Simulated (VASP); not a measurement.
# GaAs: what the fields show

```
CELL_PARAMETERS angstrom
4.17068 0.00000 0.00000
-2.08534 3.61191 0.00000
0.00000 0.00000 6.55286
ATOMIC_POSITIONS crystal
Ga 0.33333 0.66667 0.99877
Ga 0.66667 0.33333 0.49877
As 0.33333 0.66667 0.37523
As 0.66667 0.33333 0.87523
```

Space group P6₃mc; a structure from a database of computed crystals, not necessarily the ambient phase; changed on purpose from its base cell (biaxial strain in the a-b plane, c and atoms relaxed: +3.0 %).

These are results of Kohn-Sham DFT of a periodic cell, PBE, VASP PAW PBE potentials, recommended (VASP 6.6.1), not measurements.

The density is the valence pseudo-density of a PAW calculation; it isn't the true density close to the nuclei.

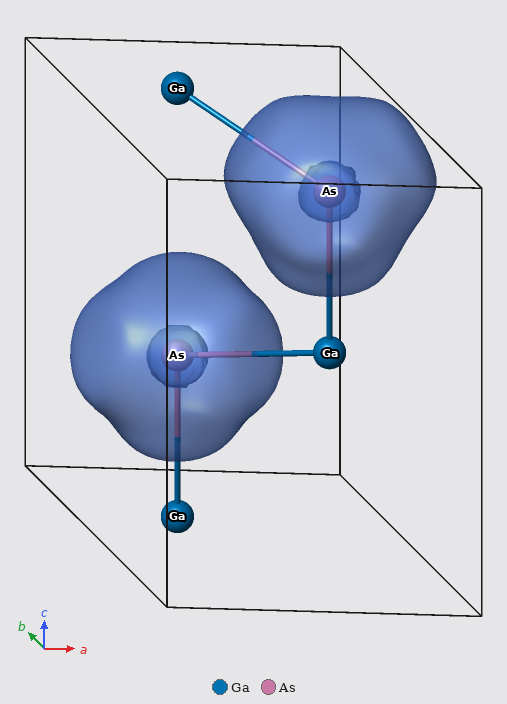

Figure 1. Isosurface of the electron localisation function at 0.65 (blue), seen at an oblique angle. Core shells and regions of very low density are left out. Sticks mark near contacts.

Describe the localisation domains.

Answer. At this value the surface marks out two regions on As in which the atom's valence shell and bonds are merged, counted in one cell of 4 atoms. Regions shared between cells count once. Along the contacts the grid gives the following. Ga–As (2.47 Å): the ELF is about 0.75 at the midpoint. Ga–As (2.54 Å): the ELF is about 0.75 at the midpoint.

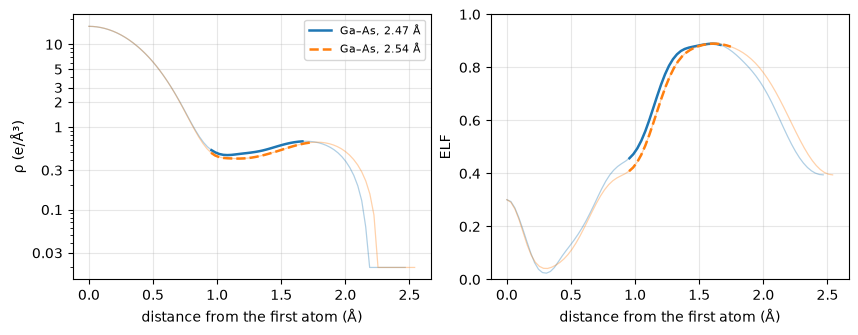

Figure 2. Valence pseudo-density and ELF along straight lines between neighbouring atoms. Thin, pale parts lie inside the atomic spheres.

What can be read from the curves?

Answer. Ga–As (2.47 Å): ρ at the midpoint is about 0.48 e/Å³; the ELF is about 0.75 at the midpoint.
Ga–As (2.54 Å): ρ is about 0.43 e/Å³ halfway; the ELF is about 0.75 at the midpoint.

Timing: the PBE single point behind this (4 atoms in its input) took 2.6 min on one MPI rank of Intel Xeon Platinum 8559C (Emerald Rapids). Launch command: `mpirun -np 1 vasp_std > vasp.out`. The host was shared with other jobs, which can slow a run.
